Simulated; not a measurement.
# YSi2Ni2: from the listed structure to its properties, part 3 of 4

The task, for YSi2Ni2: relax cell and atoms, compute bands, density of states and charges and see how the gap depends on the functional.

DFT PBE, scalar-relativistic, plane waves, PAW. Steps at another level of theory say so in their titles or inputs.

## 6. The same geometry with r2SCAN

Contents of input.yaml:

```yaml
crystal:
  lattice:
    - [-1.9849713127, 1.9849713127, 4.7745461318]
    - [1.9849713127, -1.9849713127, 4.7745461318]
    - [1.9849713127, 1.9849713127, -4.7745461318]
  atoms:
    - { symbol: "Y", position: [0.0, 0.0, 0.0] }
    - { symbol: Si, position: [0.3729512311, 0.3729512311, 0.0] }
    - { symbol: Si, position: [0.6270487689, 0.6270487689, 0.0] }
    - { symbol: Ni, position: [0.75, 0.25, 0.5], spin: 2.0 }
    - { symbol: Ni, position: [0.25, 0.75, 0.5], spin: 2.0 }
basis:
  ecutwfc: 500
kpoints:
  mp_grid: { grid: [12, 12, 12] }
  band_path:
    path:
      - [[0.0, 0.0, 0.0], [0.0, 0.0, 0.5], [0.25, 0.25, 0.25], [0.0, 0.5, 0.0], [0.0, 0.0, 0.0], [0.5, 0.5, -0.5], [0.29321, 0.70679, -0.29321]]
      - [[-0.29321, 0.29321, 0.29321], [0.0, 0.0, 0.0]]
      - [[0.0, 0.0, 0.5], [-0.08642, 0.08642, 0.5]]
      - [[0.5, 0.5, -0.08642], [0.5, 0.5, -0.5]]
    npoints: 14
hamiltonian:
  xc: r2scan
scf:
  occupations: { method: gaussian, width: 0.1 }
  n_extra_bands: 12
output:
  forces: true
  stress: true
  eigenvalues: true
  populations: true
  dos: { projected: true, de: 0.02, nscf_kmesh: { grid: [18, 18, 18] } }
  bader: true
  write_density: true
  write_potential: true
  elf: true
  volumetric_format: npy
magnetization:
  spin_polarized: true
```

Started as:

```bash
$ dft run input.yaml --threads 1 --pin off --max-ram 2560MiB --backend cpu --events-out ev --progress --plain --runs-dir out
```

What it wrote:

```text
Warning: RAYON_NUM_THREADS=1 ignored (pool sized by the plan → 1); use --threads N
scf.n_extra_bands = 12 over 28 filled bands (N_el = 55.0): the run solves 40 bands
Engine: dft, aarch64-unknown-linux-gnu
Pseudopotentials: kind: paw
Pseudopotential: Y, paw, valence charge 11, recommended cutoff 500 eV (meta_gga), Y.paw
Pseudopotential: Si, paw, valence charge 4, recommended cutoff 500 eV (meta_gga), Si.paw
Pseudopotential: Ni, paw, valence charge 18, recommended cutoff 500 eV (meta_gga), Ni.paw
Functional definition: r2SCAN
  parameter k0 = 0.174
  parameter k1 = 0.065
  parameter a1 = 4.9479
  exchange = r2scan_x(k0 = k0, k1 = k1, a1 = a1)
  correlation = r2scan_c
Crystal: 5 atoms, lattice volume = 75.249 Å³
Basis set: ecut = 500 eV, 1905 PW (Γ), exchange–correlation on 180×180×180 points (64 copies of the dense FFT grid, shifted against one another)
Bands: 40, of which v1, the nominal top of the filled ones, is band 28 counted from 1 (27 counted from 0)
Symmetry: 16 space group operations
Space group: I4/mmm (ITA 139), of the structure as read, at distance tolerance 4.2e-5 Å
Magnetic group: BNS 139.531 (UNI 1191), of the structure as read, at distance tolerance 4.2e-5 Å
k-points: 163 of 1728
Non-local potential: Y, projectors of the file, l = 0: 3, l = 1: 2, l = 2: 2, l = 3: 1
Non-local potential: Si, projectors of the file, l = 0: 2, l = 1: 2, l = 2: 2
Non-local potential: Ni, projectors of the file, l = 0: 3, l = 1: 2, l = 2: 3, l = 3: 1
PAW form: soft (Blöchl's): semilocal exchange-correlation on the pseudo side does not see the compensation charge
PAW frozen core: Y, regenerated for the run's functional (the file was generated under x = pbe(κ = 0.804, μ = 0.2195149727645171), c = pbe(β = 0.06672455060314922))
PAW frozen core: Si, regenerated for the run's functional (the file was generated under x = pbe(κ = 0.804, μ = 0.2195149727645171), c = pbe(β = 0.06672455060314922))
PAW frozen core: Ni, regenerated for the run's functional (the file was generated under x = pbe(κ = 0.804, μ = 0.2195149727645171), c = pbe(β = 0.06672455060314922))
PAW one-centre angular grid: Y, 590 points (default); XC on 160 Gauss nodes
PAW one-centre angular grid: Si, 302 points (default); XC on 160 Gauss nodes
PAW one-centre angular grid: Ni, 590 points (default); XC on 160 Gauss nodes
Initial density: superposition of atomic densities (chi_scale 0.1, normalization cell, long waves kept (reshape's long-wave potential 0.00 eV rms))
Starting moments: Σ|m| = 4 μB on 2 of 5 sites
Initial wavefunctions: pseudopotential atomic-orbital guess
Functional: x = r2scan, c = r2scan; τ floored in thin density (d = 2e-4 eV/Å³)
SCF iter   1: F=—  HF=-16831.485377 eV  |F-HF|=—  |Δ(HF+E_count)|=         —  Δρ=1.01e-1 (↑1.01e-1 ↓4.53e-2)  dr2=1.10e1  dr2_τ=3.13e-2  dr2_m=8.45e-1  M=2.381 μB ∫|m|=3.208 μB  β_m=0.74  ethr=3.10e-3  ⟨swp⟩=6.6  Hψ=53533  notcnv=0  defer=66
Mixer restart at iter 1: flushing history
preconditioner: auto → Kerker (q_TF=auto, 2.589 Å⁻¹)  [metal: Δε(μ)=0.004 eV  Ē_g=12.019 eV  σ=0.100 eV  W_gap=0.02  n_scr=22 (ndim 8)  ℏωp=26.0 eV  f_vac=0.000  D(μ)=2.05/eV (n_scr^D=10)]
spin=Collinear: Kerker preconditioning applied to the charge; magnetization (m = ρ↑ − ρ↓) channel mixes plain (no charge-response kernel on spin).
SCF iter   2: F=—  HF=-16828.538667 eV  |F-HF|=—  |Δ(HF+E_count)|=    2.95e0  Δρ=3.98e-2 (↑2.11e-2 ↓3.98e-2)  dr2=3.96e-1  dr2_τ=1.41e-2  dr2_m=4.75e-1  M=1.987 μB ∫|m|=2.719 μB  β_m=1.00  ethr=3.10e-3  ⟨swp⟩=2.8  Hψ=27559  notcnv=0  defer=1677  κ⁻¹=1.0e0(r=1)
SCF iter   3: F=—  HF=-16829.351323 eV  |F-HF|=—  |Δ(HF+E_count)|=   8.13e-1  Δρ=2.15e-2 (↑1.07e-2 ↓2.15e-2)  dr2=2.91e-1  dr2_τ=1.84e-3  dr2_m=6.39e-2  M=1.834 μB ∫|m|=2.538 μB  β_m=1.00  ethr=7.20e-4  ⟨swp⟩=2.4  Hψ=26311  notcnv=0  defer=1621  κ⁻¹=1.9e-2(r=2)
SCF iter   4: F=—  HF=-16831.143987 eV  |F-HF|=—  |Δ(HF+E_count)|=         —  Δρ=2.77e-2 (↑2.77e-2 ↓1.57e-2)  dr2=2.56e-1  dr2_τ=1.62e-3  dr2_m=2.58e-1  M=1.495 μB ∫|m|=1.965 μB  β_m=1.00  ethr=5.29e-4  ⟨swp⟩=2.2  Hψ=19773  notcnv=0  defer=1621
Mixer restart at iter 4: flushing history
SCF iter   5: F=—  HF=-16832.986125 eV  |F-HF|=—  |Δ(HF+E_count)|=    1.84e0  Δρ=1.01e-1 (↑2.37e-2 ↓1.01e-1)  dr2=8.74e0  dr2_τ=1.24e-2  dr2_m=1.10e0  M=0.731 μB ∫|m|=1.010 μB  β_m=0.59  ethr=9.09e-5  ⟨swp⟩=2.8  Hψ=28709  notcnv=0  defer=1620
SCF iter   6: F=—  HF=-16832.622253 eV  |F-HF|=—  |Δ(HF+E_count)|=   3.64e-1  Δρ=1.90e-2 (↑1.05e-2 ↓1.90e-2)  dr2=3.78e-1  dr2_τ=8.71e-3  dr2_m=1.12e-1  M=0.860 μB ∫|m|=1.084 μB  β_m=1.00  ethr=9.09e-5  ⟨swp⟩=3.8  Hψ=34766  notcnv=0  defer=1496  κ⁻¹=1.0e0(r=1)
SCF iter   7: F=—  HF=-16832.596650 eV  |F-HF|=—  |Δ(HF+E_count)|=   2.56e-2  Δρ=1.89e-2 (↑5.34e-3 ↓1.89e-2)  dr2=4.89e-1  dr2_τ=4.86e-4  dr2_m=5.56e-2  M=0.700 μB ∫|m|=0.884 μB  β_m=1.00  ethr=9.09e-5  ⟨swp⟩=2.1  Hψ=25110  notcnv=0  defer=1529  κ⁻¹=4.5e-3(r=2)
SCF iter   8: F=—  HF=-16832.677008 eV  |F-HF|=—  |Δ(HF+E_count)|=   8.04e-2  Δρ=8.25e-3 (↑5.16e-3 ↓8.25e-3)  dr2=1.42e-1  dr2_τ=2.04e-4  dr2_m=1.18e-2  M=0.499 μB ∫|m|=0.625 μB  β_m=0.63  ethr=9.09e-5  ⟨swp⟩=2.1  Hψ=21907  notcnv=0  defer=1529  κ⁻¹=9.9e-4(r=3)
[... 8 lines left out ...]
SCF iter  17: F=—  HF=-16832.819557 eV  |F-HF|=—  |Δ(HF+E_count)|=   1.26e-4  Δρ=1.17e-4 (↑1.17e-4 ↓3.35e-5)  dr2=6.21e-6  dr2_τ=1.58e-8  dr2_m=2.54e-6  M=0.014 μB ∫|m|=0.017 μB  β_m=1.00  ethr=3.43e-8  ⟨swp⟩=2.0  Hψ=22009  notcnv=0  defer=1538  κ⁻¹=3.3e-6(r=8)
SCF iter  18: F=—  HF=-16832.819571 eV  |F-HF|=—  |Δ(HF+E_count)|=   1.39e-5  Δρ=7.84e-5 (↑7.84e-5 ↓5.09e-5)  dr2=1.11e-6  dr2_τ=1.55e-8  dr2_m=2.00e-6  M=0.013 μB ∫|m|=0.015 μB  β_m=1.00  ethr=1.13e-8  ⟨swp⟩=1.7  Hψ=16262  notcnv=0  defer=1538  κ⁻¹=1.4e-7(r=8)
SCF iter  19: F=—  HF=-16832.819620 eV  |F-HF|=—  |Δ(HF+E_count)|=   4.84e-5  Δρ=8.41e-5 (↑8.41e-5 ↓7.12e-5)  dr2=1.21e-5  dr2_τ=1.09e-8  dr2_m=3.82e-8  M=0.004 μB ∫|m|=0.005 μB  β_m=1.00  ethr=2.02e-9  ⟨swp⟩=2.8  Hψ=23508  notcnv=0  defer=1539  κ⁻¹=8.3e-7(r=8)
SCF iter  20: F=—  HF=-16832.819625 eV  |F-HF|=—  |Δ(HF+E_count)|=   5.15e-6  Δρ=3.90e-5 (↑5.11e-6 ↓3.90e-5)  dr2=7.75e-7  dr2_τ=1.22e-9  dr2_m=2.82e-7  M=0.004 μB ∫|m|=0.004 μB  β_m=1.00  ethr=2.02e-9  ⟨swp⟩=2.0  Hψ=22089  notcnv=0  defer=1538  κ⁻¹=2.3e-6(r=8)
SCF iter  21: F=—  HF=-16832.819627 eV  |F-HF|=—  |Δ(HF+E_count)|=   2.57e-6  Δρ=1.28e-5 (↑1.28e-5 ↓2.53e-6)  dr2=9.50e-8  dr2_τ=1.61e-10  dr2_m=3.01e-8  M=0.002 μB ∫|m|=0.002 μB  β_m=1.00  ethr=1.41e-9  ⟨swp⟩=2.0  Hψ=21733  notcnv=0  defer=1539  κ⁻¹=1.5e-6(r=8)
SCF iter  22: F=—  HF=-16832.819628 eV  |F-HF|=—  |Δ(HF+E_count)|=   9.67e-7  Δρ=3.26e-6 (↑3.26e-6 ↓9.46e-7)  dr2=5.74e-9  dr2_τ=4.85e-11  dr2_m=2.40e-9  M=0.001 μB ∫|m|=0.001 μB  β_m=1.00  ethr=1.73e-10  ⟨swp⟩=2.1  Hψ=22101  notcnv=0  defer=1539  κ⁻¹=7.8e-7(r=8)
SCF iter  23: F=—  HF=-16832.819628 eV  |F-HF|=—  |Δ(HF+E_count)|=   1.12e-7  Δρ=2.33e-6 (↑2.33e-6 ↓1.51e-6)  dr2=1.07e-9  dr2_τ=1.17e-11  dr2_m=2.20e-9  M=0.000 μB ∫|m|=0.001 μB  β_m=1.00  ethr=1.04e-11  ⟨swp⟩=2.0  Hψ=22065  notcnv=0  defer=1539  κ⁻¹=1.4e-6(r=8)
SCF iter  24: F=—  HF=-16832.819628 eV  |F-HF|=—  |Δ(HF+E_count)|=   7.28e-8  Δρ=1.12e-6 (↑1.06e-6 ↓1.12e-6)  dr2=1.98e-10  dr2_τ=4.97e-12  dr2_m=6.97e-10  M=0.000 μB ∫|m|=0.000 μB  β_m=1.00  ethr=1.94e-12  ⟨swp⟩=2.7  Hψ=22628  notcnv=0  defer=1539  κ⁻¹=4.9e-7(r=8)
SCF iter  25: F=—  HF=-16832.819628 eV  |F-HF|=—  |Δ(HF+E_count)|=   2.27e-8  Δρ=1.24e-6 (↑1.24e-6 ↓6.38e-7)  dr2=1.66e-9  dr2_τ=2.13e-12  dr2_m=7.33e-11  M=0.000 μB ∫|m|=0.000 μB  β_m=0.46  ethr=1.00e-12  ⟨swp⟩=3.0  Hψ=25730  notcnv=0  defer=1539  κ⁻¹=4.0e-7(r=8)
SCF iter  26: F=-16832.819628 eV  HF=-16832.819628 eV  |F-HF|=1.22e-9  |Δ(HF+E_count)|=   3.79e-9  Δρ=1.17e-6 (↑1.17e-6 ↓8.68e-7)  dr2=2.20e-9  dr2_τ=3.08e-12  dr2_m=2.25e-11  M=-0.000 μB ∫|m|=0.000 μB  ethr=1.00e-12  ⟨swp⟩=10.7  Hψ=83679  notcnv=0
SCF 1 converged in 26 iterations: F = -16832.819628 eV  dr2 = 2.20e-9
WARN: the starting moments were not kept: the SCF closed with an absolute magnetisation of 7.4e-6 μB, where they sum to 4 μB in size (2 sites). That is at most 0.1 of that sum. Measured as dr2_m measures the in/out step, that magnetisation stands 5.6e-12 eV from none, at or under the dr2_threshold of 1.0e-7 eV: it is no larger than a step whose dr2_m would equal this threshold. The system may hold no moment; this SCF shows only that its start led to no more than that. To try another start: raise the starting moments (crystal.atoms[].spin, magnetization.per_species, magnetization.initial_magnetization, or on a non-collinear deck that types none of these the spinor_matrix: blocks that start its atoms; where the total moment is fixed, keep their sum and leave initial_magnetization as it is; typed ones take the place of any that the run laid by itself, positive ones on a crystal's lanthanoids without a Hubbard term where scf.initial_density.shell_occupations: [] is typed) or, if the notice of its spin-set hold's release reads "site moments contracting" or "site moments show no strong build", lengthen the hold (scf.mixing.spin_hold: { on: { confirm: 4 } }). Each may lead to a state that holds a moment. A second SCF, from the converged charge density, with the starting moments and any scf.initial_density.shell_occupations laid on it anew, would have followed, and was not run: the deck does not ask for one (magnetization.retry_lost_moments is false, the default). To let it run, set magnetization.retry_lost_moments: true and run the deck again, where that key's refused combinations let it; where memory then withholds it, that run's warning says so.
this state was not tested for a lower state beside it, because the mixer in use, unlike msr1, does not test its closes by its own steps (another_mixer; see scf.mixing.algorithm and scf.lower_state_search)
NSCF: frozen V_eff on 130 k-points
NSCF: frozen V_eff on 480 k-points
SCF converged after 26 iterations
Magnetization: -0.0000 μB (27.5000 up, 27.5000 down)
Absolute magnetization: 0.0000 μB (∫|ρ↑−ρ↓|, with the PAW one-centre terms)
Spin contamination: 0.0000 ħ² per cell (⟨S²⟩ above its minimum at these occupations)
Per-site moments (μB) at R_I (Å): [(3.881961864254239e-7, 1.2614731201045721), (-1.9159319281728168e-7, 0.9513074337310503), (-1.915931927553441e-7, 0.9513074337310501), (-8.628265907347543e-7, 0.9513074337310501), (-8.628265907685107e-7, 0.9513074337310501)]
Free energy (F): -16832.819628 eV
Harris-Foulkes:  -16832.819628 eV  (|F-HF|=1.22e-9)
Internal energy: -16832.803389 eV  (E = F + TS)
E sigma→0 (E₀):  -16832.811509 eV
Entropy (-TS):   -0.016240 eV (-3.248 meV/atom)
Fermi energy:    13.224805 eV
--- Per-component energies (eV) ---
  E_band       = -821.253899
  E_kinetic    = 959.719775
  E_local      = -10242.415403  (includes V_loc(G=0)·N_el)
  E_nonlocal   = 1379.319842
  E_hartree    = 4395.945745
  E_xc         = -433.098234
  E_vxc        = -562.826608  (∫ρ·V_xc dr)
  E_paw        = -7171.630264  (= ΣΔE_a)
  E_vpaw       = -1181.146596  (= ΣTr[D̂ρ^β])
  E_aug_tail   = 0.000496  (compensation charges beyond the density's cutoff)
  E_vtau       = 34.196995  (kinetic-family band-sum trace: ∫τ·v_τ [+ j·A + Jᵃ·Aᵃ] dr)
  E_ewald      = -5719.738389
  E_core_change = -0.906957  (= ΣΔE_core)
  E_smearing   = -0.016240  (= −TS)
  E_closure    = 0.000000  (closes the sum)
  Σ components = -16832.819628   (vs F -16832.819628, Δ=0.00e0)
--- Forces (eV/Å), atoms counted from 1 ---
  atom   1  Y     -0.00000000     0.00000000     0.00000000
  atom   2  Si     0.00000000     0.00000000    -0.22095484
  atom   3  Si     0.00000000    -0.00000000     0.22095484
  atom   4  Ni    -0.00000000    -0.00000000     0.00000000
  atom   5  Ni     0.00000000     0.00000000     0.00000000
  max |Σ_I F_I| component: 1.11e-16 eV/Å
--- Stress (GPa, compression-positive) ---
       -2.734264       0.000000       0.000000
        0.000000      -2.734264       0.000000
        0.000000       0.000000      -2.464295
  P = ⅓ Tr σ = -2.6443 GPa (-26.443 kbar)
--- Band table (eV; the first three rows and the last of 326) ---
  k-point 0 ↑: bands = ["-93.6918", "-93.6875", "-52.6287", "-52.6287", "-52.6213", "-52.6154", "-52.5990", "-52.5990", "-30.4850", "-9.8746", "-9.8171", "-9.8171", "1.6559", "6.4015", "7.3016", "9.7072", "9.7072", "10.1077", "10.5623", "10.8117", "10.8117", "11.3706", "11.6342", "11.7581", "11.9357", "11.9357", "12.3983", "12.8260", "15.0484", "15.0484", "16.4778", "16.9200", "18.0778", "18.1138", "19.0290", "19.1942", "19.1942", "23.0079", "23.0079", "23.4144"]
  k-point 1 ↑: bands = ["-93.6917", "-93.6876", "-52.6289", "-52.6265", "-52.6211", "-52.6156", "-52.6012", "-52.5988", "-30.4841", "-9.8725", "-9.8284", "-9.8253", "1.7923", "6.3624", "7.4094", "9.5159", "9.7231", "10.1792", "10.4524", "10.4825", "11.0416", "11.3397", "11.6209", "11.6996", "11.7261", "11.9000", "12.5956", "12.6957", "14.2925", "15.4236", "16.9769", "17.4578", "17.6322", "18.3103", "19.2304", "19.4978", "19.7602", "21.7841", "22.7357", "23.3475"]
  k-point 2 ↑: bands = ["-93.6913", "-93.6880", "-52.6295", "-52.6206", "-52.6205", "-52.6161", "-52.6072", "-52.5983", "-30.4814", "-9.8667", "-9.8572", "-9.8477", "2.1745", "6.2777", "7.6501", "9.1361", "9.6966", "9.7724", "10.2977", "10.3970", "11.2971", "11.3513", "11.5329", "11.5548", "11.5575", "11.7943", "12.4652", "12.7428", "13.5039", "16.3108", "17.2147", "17.3823", "18.3524", "18.6163", "19.5373", "19.7125", "19.9306", "21.1238", "22.0351", "22.9059"]
  k-point 162 ↓: bands = ["-93.6918", "-93.6875", "-52.6287", "-52.6287", "-52.6213", "-52.6154", "-52.5990", "-52.5990", "-30.4846", "-9.8976", "-9.8174", "-9.8174", "3.2308", "3.2774", "8.5643", "9.7211", "9.7211", "10.1553", "10.4805", "10.5040", "10.5040", "10.5522", "11.7779", "12.2759", "12.2759", "12.3982", "13.6810", "13.7832", "16.3034", "16.3239", "16.3239", "16.9604", "17.5802", "18.0562", "18.6659", "18.6659", "18.9124", "18.9899", "18.9899", "20.3245"]
--- Löwdin populations: 5 sites ---
  site symbol       q [e]    m [muB]
     0      Y     10.6415     0.0000
     1     Si      4.4110     0.0000
     2     Si      4.4110     0.0000
     3     Ni     17.4994    -0.0000
     4     Ni     17.4994    -0.0000
  spilling = 0.009779 (of n_electrons = 55.000000)
--- Bader charges: 5 sites ---
  site symbol  charge [e]  shift [e]    m [muB]
     0      Y      1.7428     0.0000     0.0000
     1     Si     -0.2899     0.0060     0.0000
     2     Si     -0.2898     0.0060     0.0000
     3     Ni     -0.5816     0.0060     0.0000
     4     Ni     -0.5816     0.0060     0.0000
  estimated error of the sums over rays = 7.6e-4 e
```

Wall time 12 min (1 thread of Arm Neoverse V1, shared host); peak memory 1.9 GiB.

Per atom:

```
atom  Löwdin electrons  Bader charge (e)  Bader volume (Å³)
  Y1             10.64             +1.74               14.5
 Si2              4.41             -0.29               16.2
 Si3              4.41             -0.29               16.2
 Ni4             17.50             -0.58               14.2
 Ni5             17.50             -0.58               14.2
```

The Löwdin counts miss 0.54 of the 55 electrons, which the atomic orbitals do not span, so they are no charges.

From bands.tsv, the levels nearest the Fermi level at the path's corners, in eV from the Fermi level:

```
point  band 27 up  band 27 dn  band 28 up  band 28 dn  band 29 up  band 29 dn  band 30 up  band 30 dn
    Γ       -0.83       -0.83       -0.40       -0.40        1.82        1.82        1.82        1.82
    X       -1.39       -1.39       -0.52       -0.52       -0.43       -0.43        3.44        3.44
    P       -1.54       -1.54       -0.46       -0.46       -0.46       -0.46        2.68        2.68
    N       -0.21       -0.21        1.49        1.49        1.50        1.50        2.52        2.52
    Γ       -0.83       -0.83       -0.40       -0.40        1.82        1.82        1.82        1.82
    M        0.46        0.46        0.56        0.56        3.08        3.08        3.10        3.10
    S       -0.14       -0.14        0.13        0.13        2.31        2.31        2.53        2.53
   S0       -0.14       -0.14        0.13        0.13        2.31        2.31        2.53        2.53
    Γ       -0.83       -0.83       -0.40       -0.40        1.82        1.82        1.82        1.82
    X       -1.39       -1.39       -0.52       -0.52       -0.43       -0.43        3.44        3.44
    R       -0.94       -0.94       -0.52       -0.52       -0.22       -0.22        3.30        3.30
    G       -0.94       -0.94       -0.52       -0.52       -0.22       -0.22        3.30        3.30
    M        0.46        0.46        0.56        0.56        3.08        3.08        3.10        3.10
```

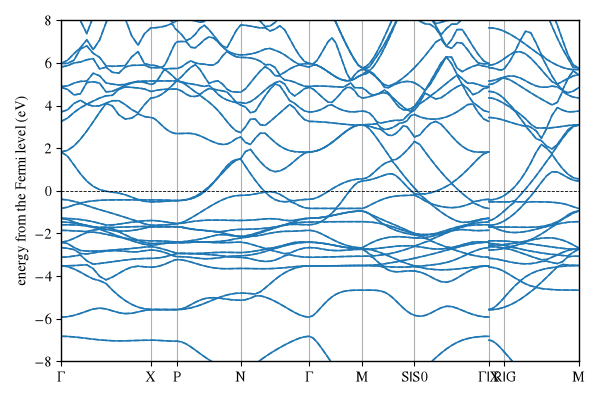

Bands along the path. Spin down is dashed. Deeper bands lie below the window drawn.

Counts of states by energy window (eV from the Fermi level), total and by projection:

```
from  to  total  Y 4d  Si 3s  Si 3p  Ni 3d
  -8  -7   0.98  0.10   0.52   0.16   0.11
  -7  -6   0.03  0.00   0.02   0.00   0.01
  -6  -5   1.72  0.14   0.07   0.91   0.28
  -5  -4   2.00  0.13   0.09   0.90   0.66
  -4  -3   5.02  0.33   0.04   1.76   2.66
  -3  -2   8.51  0.36   0.07   0.92   6.84
  -2  -1   6.30  0.35   0.06   0.46   5.22
  -1   0   3.46  0.57   0.06   0.64   1.99
   0   1   1.94  0.52   0.06   0.49   0.70
   1   2   0.98  0.38   0.02   0.26   0.22
   2   3   1.75  0.72   0.16   0.37   0.25
   3   4   2.97  1.40   0.24   0.46   0.29
   4   5   3.54  1.79   0.23   0.59   0.20
   5   6   3.58  1.36   0.21   0.75   0.15
```

A further 27 or so states lie below the table's range.

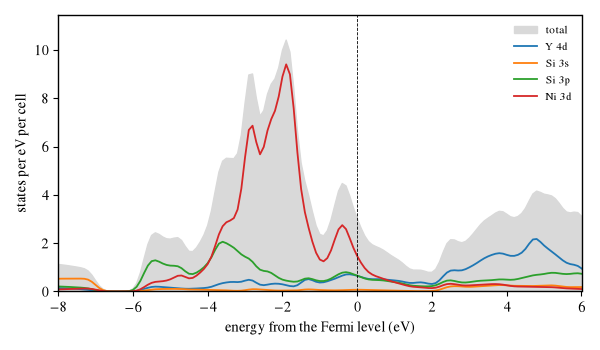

Total and projected density of states, smoothed over about 0.40 eV.

Axes a, b and c in the maps are those of this run's conventional cell (a, b, c = 3.970, 3.970, 9.549 Å).

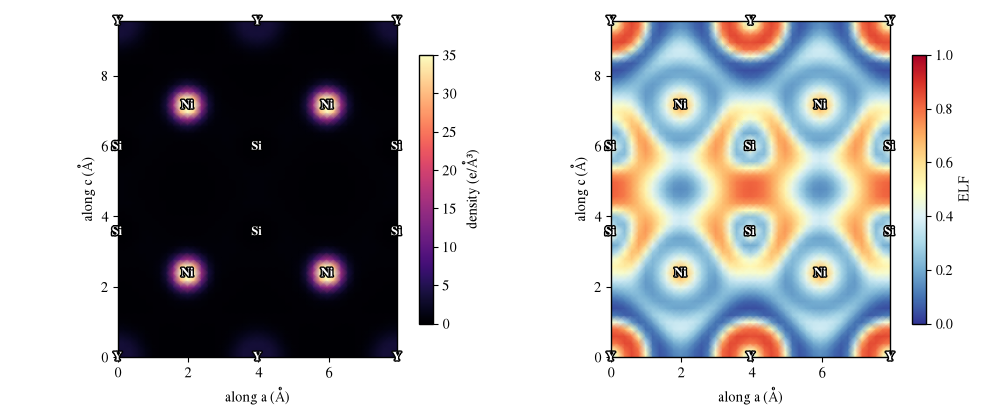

Density (left) and ELF (right) in a lattice plane of the grid's cell (edges 3.97 and 9.55 Å, at 0.000 of the third edge), which holds Y and Si and Ni. Only atoms in the plane are labelled; the density scale stops at 35.03 e/Å³. Both are smooth fields of the valence electrons: close to the nuclei they are not physical.

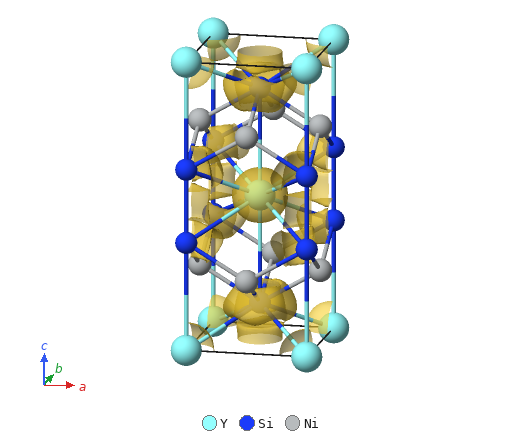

Surface of ELF = 0.67, drawn in one cell.

The highest ELF values outside the cores: 0.82 on the Si–Si line, 1.2 Å from Si; 0.73 beside Si, off the lines to its neighbours, 1.0 Å from Si.

(Part 3 of 4 ends here.)
